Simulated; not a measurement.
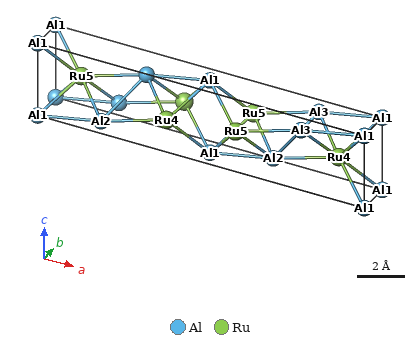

**Figure 1.** The input geometry (ball-and-stick view of the cell 2 times as large as that of the calculation, set on its symmetry axes, seen slightly off an axis; atoms are numbered from 1 in the order of the input).

## Run report: Al$_{3}$Ru$_{2}$, single-point calculation

Al$_{3}$Ru$_{2}$ (C2/m, 5 atoms in the cell), computed with DFT PBE, scalar-relativistic, plane waves, PAW, PAW set soft_1, no spin polarisation.

The structure derives from a Materials Project entry. Figures and captions count atoms from 1; the log counts them from 0 in places.

## Input file
```yaml
crystal:
  lattice:
    - [-1.5920778443, 1.5920778443, 7.1790225487]
    - [1.5920778443, -1.5920778443, 7.1790225487]
    - [1.5920778443, 1.5920778443, -7.1790225487]
  atoms:
    - { symbol: Al, position: [0.0, 0.0, 0.0] }
    - { symbol: Al, position: [0.8061065142, 0.8303285195, 0.0242220053] }
    - { symbol: Al, position: [0.1938934858, 0.1696714805, -0.0242220053] }
    - { symbol: Ru, position: [0.6059929233, 0.5556922422, -0.0503006811] }
    - { symbol: Ru, position: [0.3940070767, 0.4443077578, 0.0503006811] }
basis:
  ecutwfc: 420
kpoints:
  mp_grid: { grid: [18, 18, 18] }
hamiltonian:
  xc: pbe
  pseudopotentials: { kind: paw, paw: { folder: soft_1 } }
scf:
  occupations: { method: gaussian, width: 0.15 }
output:
  forces: true
  stress: true
  eigenvalues: true
  write_density: true
  write_potential: true
  elf: true
  volumetric_format: npy
```

Run as:
```bash
dft run input.yaml --threads 4 --pin off --max-ram 8192MiB --backend cpu --events-out ev --progress --plain --runs-dir out
```

## The program's output
```
basis.fft_grid_basis auto: the FFT boxes are laid along the combinations [[1, -1, 0], [0, 1, 0], [1, 0, 1]] of the cell's own vectors, 4.503, 7.524 and 3.184 Å long. The dense box has 32×54×24 points. Along the cell's own vectors, as sized, it would have 54×54×54, 3.80 times as many. Of the 4 symmetry operations that the crystal satisfies within crystal.symmetry.tolerance (time reversal apart; of a slab, those that keep its plane) the dense box along the cell's own vectors carries 4, and the one as laid loses 2 of those. basis.fft_grid_basis: typed keeps the cell's own vectors: state it where this run's energies or levels are differenced outside the engine with another run's, or held beside a run that keeps those vectors. Those combinations have planes normal to reciprocal vector 3, as the cell's own vectors have. Each planar average written beside output.write_density, output.write_potential has a row for each plane of the box: 24. The volumetric files lie along those combinations, not along the cell's own vectors: a cube or XSF file states them, and fields.json those of NumPy files.
Engine: dft, aarch64-unknown-linux-gnu
Pseudopotentials: kind: paw
Pseudopotential: Al, paw, valence charge 3, recommended cutoff 420 eV (normal), [file]
Pseudopotential: Ru, paw, valence charge 16, recommended cutoff 420 eV (normal), [file]
Functional definition: PBE
  parameter kappa = 0.804
  parameter beta = 0.06672455060314922
  exchange = pbe_x(kappa = kappa, mu = beta*pi^2/3)
  correlation = pbe_c(beta = beta)
Crystal: 5 atoms, lattice volume = 72.787 Å³
Basis set: ecut = 420 eV, 1443 PW (Γ), FFT grids on a1−a2, a2, a1+a3, exchange–correlation on 64×108×48 points (8 copies of the dense FFT grid, shifted against one another)
Bands: 26, of which v1, the nominal top of the filled ones, is band 21 counted from 1 (20 counted from 0)
Symmetry: 4 space group operations
Space group: C2/m (ITA 12), of the structure as read, at distance tolerance 4.2e-5 Å
k-points: 1550 of 5832
Non-local potential: Al, projectors of the file, l = 0: 2, l = 1: 2, l = 2: 1
Non-local potential: Ru, projectors of the file, l = 0: 3, l = 1: 2, l = 2: 2, l = 3: 1
PAW form: soft (Blöchl's): semilocal exchange-correlation on the pseudo side does not see the compensation charge
PAW one-centre angular grid: Al, 110 points (default); XC on 64 Gauss nodes
PAW one-centre angular grid: Ru, 590 points (default); XC on 64 Gauss nodes
Initial density: superposition of atomic densities (chi_scale 0.1, normalization cell, long waves kept (reshape's long-wave potential 0.09 eV rms))
Initial wavefunctions: pseudopotential atomic-orbital guess
Functional: x = pbe(κ = 0.804, μ = 0.2195149727645171), c = pbe(β = 0.06672455060314922)
SCF iter   1: F=—  HF=-13375.546303 eV  |F-HF|=—  |Δ(HF+E_count)|=         —  Δρ=1.14e-1  dr2=1.50e1  ethr=3.10e-3  ⟨swp⟩=6.1  Hψ=180003  notcnv=0
preconditioner: auto → Kerker (q_TF=auto, 2.479 Å⁻¹)  [metal: Δε(μ)=0.003 eV  Ē_g=6.207 eV  σ=0.150 eV  W_gap=0.01  n_scr=20 (ndim 8)  ℏωp=21.8 eV  f_vac=0.000  D(μ)=3.10/eV (n_scr^D=22)]
SCF iter   2: F=—  HF=-13373.571259 eV  |F-HF|=—  |Δ(HF+E_count)|=    1.98e0  Δρ=5.00e-2  dr2=2.92e0  ethr=3.10e-3  ⟨swp⟩=2.6  Hψ=88010  notcnv=0  defer=1587
SCF iter   3: F=—  HF=-13373.105525 eV  |F-HF|=—  |Δ(HF+E_count)|=   4.66e-1  Δρ=8.28e-3  dr2=6.47e-2  ethr=3.10e-3  ⟨swp⟩=2.2  Hψ=61275  notcnv=0  defer=1587
SCF iter   4: F=—  HF=-13373.093849 eV  |F-HF|=—  |Δ(HF+E_count)|=   1.17e-2  Δρ=1.59e-3  dr2=2.89e-3  ethr=1.58e-4  ⟨swp⟩=1.1  Hψ=53497  notcnv=0  defer=1583
SCF iter   5: F=—  HF=-13373.093082 eV  |F-HF|=—  |Δ(HF+E_count)|=   7.67e-4  Δρ=4.27e-4  dr2=1.74e-4  ethr=7.04e-6  ⟨swp⟩=2.2  Hψ=57692  notcnv=0  defer=1583
SCF iter   6: F=—  HF=-13373.093020 eV  |F-HF|=—  |Δ(HF+E_count)|=   6.21e-5  Δρ=8.39e-5  dr2=6.53e-6  ethr=4.24e-7  ⟨swp⟩=2.1  Hψ=56719  notcnv=0  defer=1583
SCF iter   7: F=—  HF=-13373.092991 eV  |F-HF|=—  |Δ(HF+E_count)|=   2.96e-5  Δρ=2.37e-5  dr2=4.43e-7  ethr=1.59e-8  ⟨swp⟩=2.3  Hψ=61664  notcnv=0  defer=1583
SCF iter   8: F=-13373.092991 eV  HF=-13373.092991 eV  |F-HF|=1.90e-8  |Δ(HF+E_count)|=   1.13e-7  Δρ=4.40e-6  dr2=2.26e-8  ethr=2.44e-10  ⟨swp⟩=12.9  Hψ=276169  notcnv=0
SCF 1 converged in 8 iterations: F = -13373.092991 eV  dr2 = 2.26e-8
  greatest PAW one-centre occupation: 1.000 electrons in one spin orbital (limit 2), on the Ru atom at site 4 (counted from 0), in its partial waves of l = 0
SCF converged after 8 iterations
Free energy (F): -13373.092991 eV
Harris-Foulkes:  -13373.092991 eV  (|F-HF|=1.90e-8)
Internal energy: -13373.078392 eV  (E = F + TS)
E sigma→0 (E₀):  -13373.085691 eV
Entropy (-TS):   -0.014598 eV (-2.920 meV/atom)
Fermi energy:    13.436424 eV
--- Per-component energies (eV) ---
  E_band       = -315.170519
  E_kinetic    = 993.306300
  E_local      = -4221.853072  (includes V_loc(G=0)·N_el)
  E_nonlocal   = 859.511581
  E_hartree    = 1580.341276
  E_xc         = -454.557086
  E_vxc        = -519.371412  (∫ρ·V_xc dr)
  E_paw        = -8414.270067  (= ΣΔE_a)
  E_vpaw       = -587.458101  (= ΣTr[D̂ρ^β])
  E_aug_tail   = 0.001342  (compensation charges beyond the density's cutoff)
  E_ewald      = -3715.558666
  E_smearing   = -0.014598  (= −TS)
  E_closure    = -0.000000  (closes the sum)
  Σ components = -13373.092991   (vs F -13373.092991, Δ=0.00e0)
--- Forces (eV/Å), atoms counted from 1 ---
  atom   1  Al     0.00000000     0.00000000     0.00000000
  atom   2  Al    -0.18102033     0.00000000     0.08160161
  atom   3  Al     0.18102033     0.00000000    -0.08160161
  atom   4  Ru     0.93023352     0.00000000     0.15800541
  atom   5  Ru    -0.93023352     0.00000000    -0.15800541
  max |Σ_I F_I| component: 0.00e0 eV/Å
--- Stress (GPa, compression-positive) ---
       -9.829422       0.000000      -3.582605
        0.000000      -8.714959       0.000000
       -3.582604       0.000000      -4.070371
  P = ⅓ Tr σ = -7.5383 GPa (-75.383 kbar)
--- Band table (eV; the first three rows and the last of 1550) ---
  k-point 0: bands = ["-58.4610", "-58.4554", "-28.4895", "-28.4805", "-28.4753", "-28.4685", "-28.4526", "-28.3883", "3.5398", "6.4305", "6.6204", "10.1245", "10.3174", "10.5435", "12.0193", "12.0772", "12.3796", "12.5395", "12.5453", "13.0646", "13.1791", "16.7887", "17.9785", "18.3128", "18.3159", "18.5786"]
  k-point 1: bands = ["-58.4606", "-58.4551", "-28.4902", "-28.4832", "-28.4782", "-28.4714", "-28.4540", "-28.3880", "3.6372", "6.4896", "6.7251", "10.1594", "10.3461", "10.5639", "11.9623", "12.0721", "12.3013", "12.4725", "12.5665", "12.9409", "13.0752", "16.8956", "17.6657", "17.9319", "18.1696", "18.6080"]
  k-point 2: bands = ["-58.4595", "-58.4539", "-28.4934", "-28.4909", "-28.4866", "-28.4797", "-28.4570", "-28.3871", "3.9258", "6.6634", "7.0295", "10.2593", "10.4297", "10.6113", "11.7619", "12.0101", "12.1914", "12.3471", "12.5364", "12.6013", "12.8061", "16.9397", "17.0447", "17.6350", "18.0862", "18.2301"]
  k-point 1549: bands = ["-58.4610", "-58.4555", "-28.4888", "-28.4806", "-28.4753", "-28.4684", "-28.4519", "-28.3895", "4.0089", "4.7574", "8.5674", "9.7121", "10.2357", "10.6483", "11.7954", "11.8494", "11.9461", "12.8411", "12.8850", "13.0920", "13.1632", "15.5809", "17.2309", "17.5531", "19.1671", "20.5198"]
```

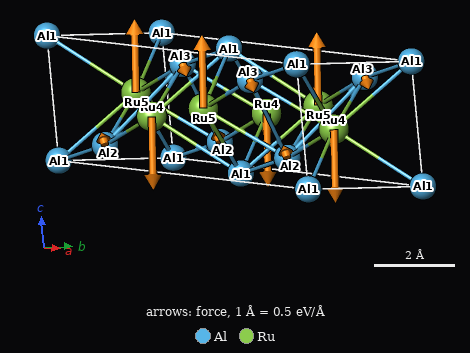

**Figure 2.** Forces on the atoms as orange arrows (ball-and-stick view of the cell 2 times as large as that of the calculation, set on its symmetry axes, seen at an oblique angle; atoms are numbered from 1 in the order of the input). The largest act on Ru4, Ru5 (0.94 eV/Å). The geometry is not a stationary point of this energy.

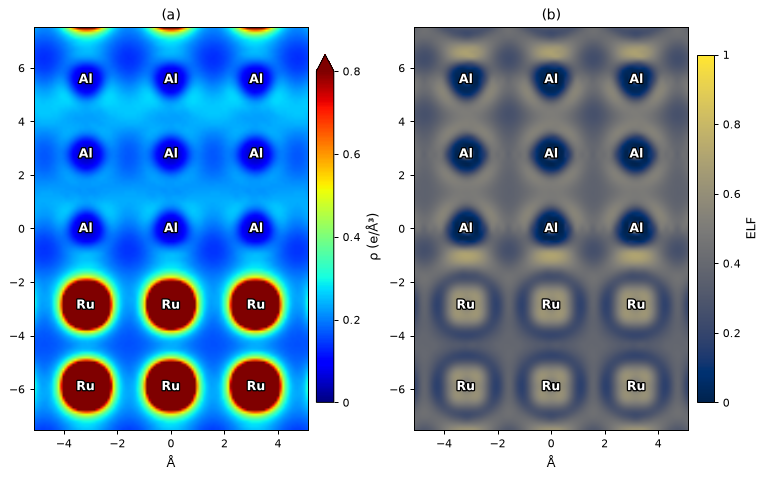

**Figure 3.** (a) valence pseudo-density; (b) electron localisation function on the (101̄) plane of the conventional cell. Al–Al (2.78 Å): ρ is about 0.22 e/Å³ halfway; the ELF is about 0.50 at the midpoint; no shared electron pair. Al–Ru (2.88 Å): ρ at the midpoint is about 0.28 e/Å³; the ELF is about 0.50 at the midpoint (no shared electron pair). Away from the nuclei the density in this plane falls to 0.14 e/Å³ at its lowest. The strong features right at Ru lie inside the PAW spheres (semicore, d or f shells) and say nothing about bonding. Core electrons are frozen (PAW), so the fields are smoothed inside the atomic spheres.

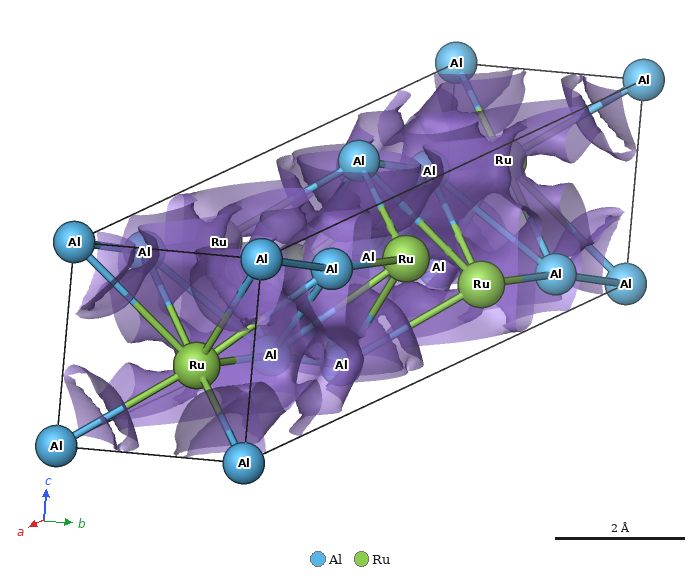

**Figure 4.** Isosurface of the ELF at 0.45 (purple), seen slightly off an axis. Core shells and regions of very low density are left out. Sticks mark near contacts. The outline is the cell set on symmetry axes. Values along the shortest contacts: Al–Ru (2.53 Å): the ELF is about 0.45 at the midpoint (no localised pair between them). Al–Al (2.68 Å): the ELF is about 0.55 at the midpoint (no localised pair between them).

## Results in brief

```json
{"quantity": "outcome", "value": "converged"}
{"quantity": "space group (tolerance 0.01 Å)", "value": "C2/m (12)"}
{"quantity": "electrons treated", "value": "41"}
{"quantity": "free energy", "value": "−13373.0930 eV"}
{"quantity": "Fermi energy", "value": "13.436 eV"}
{"quantity": "gap on the k-point mesh", "value": "none (metallic)"}
{"quantity": "pressure", "value": "−7.54 GPa"}
{"quantity": "largest force (length of the vector)", "value": "0.944 eV/Å"}
{"quantity": "hardware", "value": "4 threads of Arm Neoverse V2, 24 GiB of memory available, shared host"}
{"quantity": "wall time", "value": "48 s (CPU time 3.2 min)"}
{"quantity": "peak memory", "value": "2 GiB"}
```
